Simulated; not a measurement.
# SnO2: 6 runs along one coordinate

System: SnO2 (6 atoms in the cell).
Method: DFT LDA, scalar-relativistic, plane waves, PAW, PAW set soft_1, no spin polarisation.

The 6 runs differ only in the geometry, by a strain of the cell at fixed fractional positions. Against run 3, the strain is εzz = η. The structure derives from a Materials Project entry.

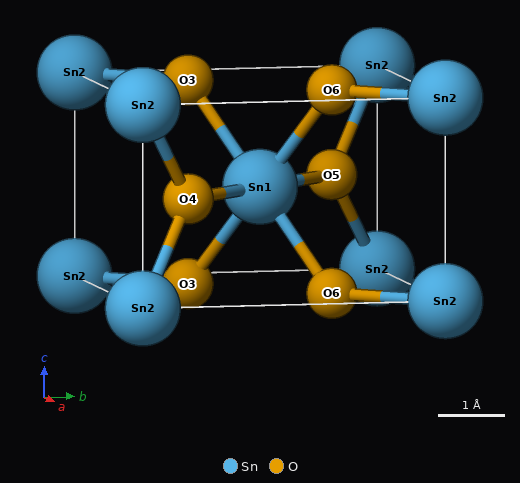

Figure 1. The structure of run 3 (ball-and-stick view of the cell of the calculation, seen slightly off an axis; atoms are numbered from 1 in the order of the input). An atom can appear more than once, as a periodic image.

### Input of run 3
```yaml
crystal:
  lattice:
    - [4.7201335122, 0.0, 0.0]
    - [0.0, 4.7206343096, 0.0]
    - [0.0, 0.0, 3.1145231189]
  atoms:
    - { symbol: Sn, position: [0.5, 0.5, 0.5] }
    - { symbol: Sn, position: [0.0, 0.0, 0.0] }
    - { symbol: O, position: [0.305992035, 0.3061675039, 0.0] }
    - { symbol: O, position: [0.805992035, 0.1938324961, 0.5] }
    - { symbol: O, position: [0.194007965, 0.8061675039, 0.5] }
    - { symbol: O, position: [0.694007965, 0.6938324961, 0.0] }
basis:
  ecutwfc: 520.0
kpoints:
  mp_grid: { grid: [6, 6, 8] }
hamiltonian:
  xc: lda
  pseudopotentials: { kind: paw, paw: { folder: soft_1 } }
scf:
  occupations: { method: gaussian, width: 0.05 }
output:
  forces: true
  stress: true
  eigenvalues: true
```

Command:
```bash
dft run input.yaml --threads 2 --pin off --max-ram 4096MiB --backend cpu --events-out ev --progress --plain --runs-dir out
```

Lattice vectors (Å) and fractional positions of run 3:
```
   4.720134    0.000000    0.000000
   0.000000    4.720634    0.000000
   0.000000    0.000000    3.114523
Sn  0.500000  0.500000  0.500000
Sn  0.000000  0.000000  0.000000
O   0.305992  0.306168  0.000000
O   0.805992  0.193832  0.500000
O   0.194008  0.806168  0.500000
O   0.694008  0.693832  0.000000
```

Run 4 differs from it as follows:
```diff
-    - [0.0, 0.0, 3.1145231189]
+    - [0.0, 0.0, 3.2631222561]
```

### Results, with one run withheld

```tsv
run	strain parameter η (%)	free energy per atom, from the lowest run given (meV)	pressure (GPa)	gap on the mesh (eV)
1	−4.7814	88.74	23.30	2.30
2	−2.3958	31.50	14.24	1.92
3	0.0000	0.00	6.51	1.54
4	4.7712	?	?	?
5	7.1670	22.38	−10.07	0.53
6	9.5526	57.95	−13.87	0.24
```

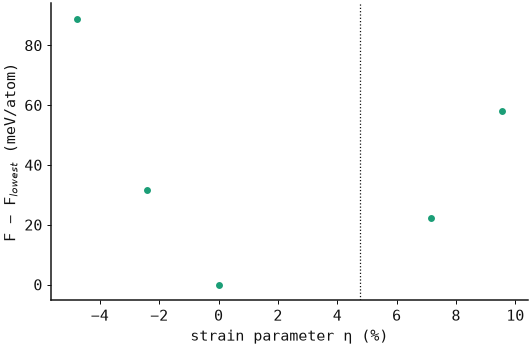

Figure 2. Free energy per atom of the runs given; the dotted line marks run 4.

Estimate the energy of run 4 from the others.

A cubic polynomial in the coordinate, fitted to the 5 runs given, misses them by at most 0.19 meV per atom. With x = η − 1.9085, it reads F = −9.6215 − 1.5977 x + 1.6809 x² − 0.041345 x³ (meV per atom). At run 4 it gives −1.39 meV per atom, and the run itself gives −1.13. The fit has its minimum at η = 2.3924 %. The gap on the mesh goes, without turning, from 2.30 eV in run 1 to 0.24 eV in run 6; run 4 has 0.85 eV. These are gaps of this functional on this mesh, which can miss the band edges; they aren't the measured gap.

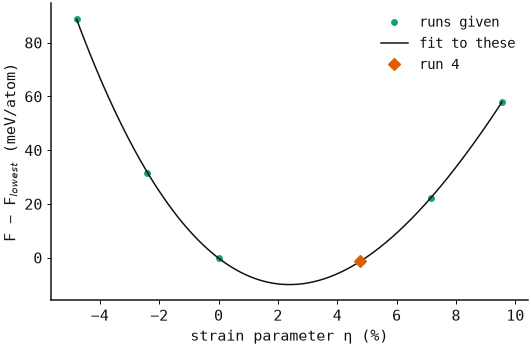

Figure 3. The fit and the withheld run.

### Output, shortened to warnings, some set-up lines, iterations and results (run 4)
```
Warning: [file] the record states the generating functional pbe (its physics header spells it `PBE`), which answers neither for hamiltonian.xc's functional nor for the lda family's — results may be inconsistent (PPs are generated against a specific XC)
Warning: [file] the record states the generating functional pbe (its physics header spells it `PBE`), which answers neither for hamiltonian.xc's functional nor for the lda family's — results may be inconsistent (PPs are generated against a specific XC)
Basis set: ecut = 520 eV, 1957 PW (Γ)
Symmetry: 8 space group operations
k-points: 80 of 288
Initial density: superposition of atomic densities (chi_scale 0.1, normalization cell, long waves kept (reshape's long-wave potential 0.00 eV rms))
[...]
SCF iter   1: F=—  HF=-13981.176173 eV  |F-HF|=—  |Δ(HF+E_count)|=         —  Δρ=6.71e-2  dr2=2.43e0  ethr=3.10e-3  ⟨swp⟩=6.1  Hψ=11850  notcnv=0  defer=1
SCF iter   2: F=—  HF=-13980.678893 eV  |F-HF|=—  |Δ(HF+E_count)|=   4.97e-1  Δρ=3.41e-2  dr2=6.21e-1  ethr=3.10e-3  ⟨swp⟩=3.0  Hψ=5615  notcnv=0  defer=144
SCF iter   3: F=—  HF=-13980.511894 eV  |F-HF|=—  |Δ(HF+E_count)|=   1.67e-1  Δρ=4.50e-3  dr2=1.29e-2  ethr=1.19e-3  ⟨swp⟩=2.7  Hψ=4321  notcnv=0  defer=144
SCF iter   4: F=—  HF=-13980.510855 eV  |F-HF|=—  |Δ(HF+E_count)|=   1.04e-3  Δρ=8.70e-4  dr2=3.41e-4  ethr=2.49e-5  ⟨swp⟩=2.7  Hψ=4692  notcnv=0  defer=64
SCF iter   5: F=—  HF=-13980.510962 eV  |F-HF|=—  |Δ(HF+E_count)|=   1.07e-4  Δρ=1.31e-4  dr2=1.22e-5  ethr=6.57e-7  ⟨swp⟩=2.3  Hψ=3868  notcnv=0  defer=64
SCF iter   6: F=—  HF=-13980.510958 eV  |F-HF|=—  |Δ(HF+E_count)|=   4.36e-6  Δρ=3.56e-5  dr2=7.48e-7  ethr=2.34e-8  ⟨swp⟩=2.0  Hψ=3729  notcnv=0  defer=64
SCF iter   7: F=-13980.510957 eV  HF=-13980.510957 eV  |F-HF|=1.09e-8  |Δ(HF+E_count)|=   1.70e-7  Δρ=6.22e-6  dr2=2.93e-8  ethr=1.92e-10  ⟨swp⟩=11.1  Hψ=12688  notcnv=0
SCF 1 converged in 7 iterations: F = -13980.510957 eV  dr2 = 2.93e-8
SCF converged after 7 iterations
Free energy (F): -13980.510957 eV
Harris-Foulkes:  -13980.510957 eV  (|F-HF|=1.09e-8)
Internal energy: -13980.510957 eV  (E = F + TS)
E sigma→0 (E₀):  -13980.510957 eV
Fermi energy:    9.380755 eV
--- Per-component energies (eV) ---
  E_band       = -140.611150
  E_kinetic    = 1013.070576
  E_local      = -3178.786414  (includes V_loc(G=0)·N_el)
  E_nonlocal   = 518.301719
  E_hartree    = 1434.823609
  E_xc         = -528.925208
  E_vxc        = -521.759418  (∫ρ·V_xc dr)
  E_paw        = -9067.146770  (= ΣΔE_a)
  E_vpaw       = -841.083762  (= ΣTr[D̂ρ^β])
  E_aug_tail   = 0.001031  (compensation charges beyond the density's cutoff)
  E_ewald      = -4173.086969
  E_core_change = 1.237468  (= ΣΔE_core)
  E_smearing   = -0.000000  (= −TS)
  E_closure    = 0.000000  (closes the sum)
  Σ components = -13980.510957   (vs F -13980.510957, Δ=0.00e0)
--- Forces (eV/Å), atoms counted from 1 ---
  atom   1  Sn     0.00000000     0.00000000     0.00000000
  atom   2  Sn     0.00000000    -0.00000000     0.00000000
  atom   3  O      0.09397598     0.09332259     0.00000000
  atom   4  O      0.09397598    -0.09332259     0.00000000
  atom   5  O     -0.09397598     0.09332259     0.00000000
  atom   6  O     -0.09397598    -0.09332259     0.00000000
  max |Σ_I F_I| component: 2.78e-17 eV/Å
--- Stress (GPa, compression-positive) ---
       -3.442638       0.000000       0.000000
        0.000000      -3.444584       0.000000
        0.000000       0.000000      -9.537217
  P = ⅓ Tr σ = -5.4748 GPa (-54.748 kbar)
```

Warnings of the run: the PAW datasets were made with another functional.

Time and hardware: 6 timed runs behind this (LDA single point; inputs of 6 atoms) took 5.7 to 9.6 s of wall time each (median 6.9 s), on 2 threads of Intel Xeon Platinum 8375C (Ice Lake). The hosts were shared with other jobs. The program was a development build.
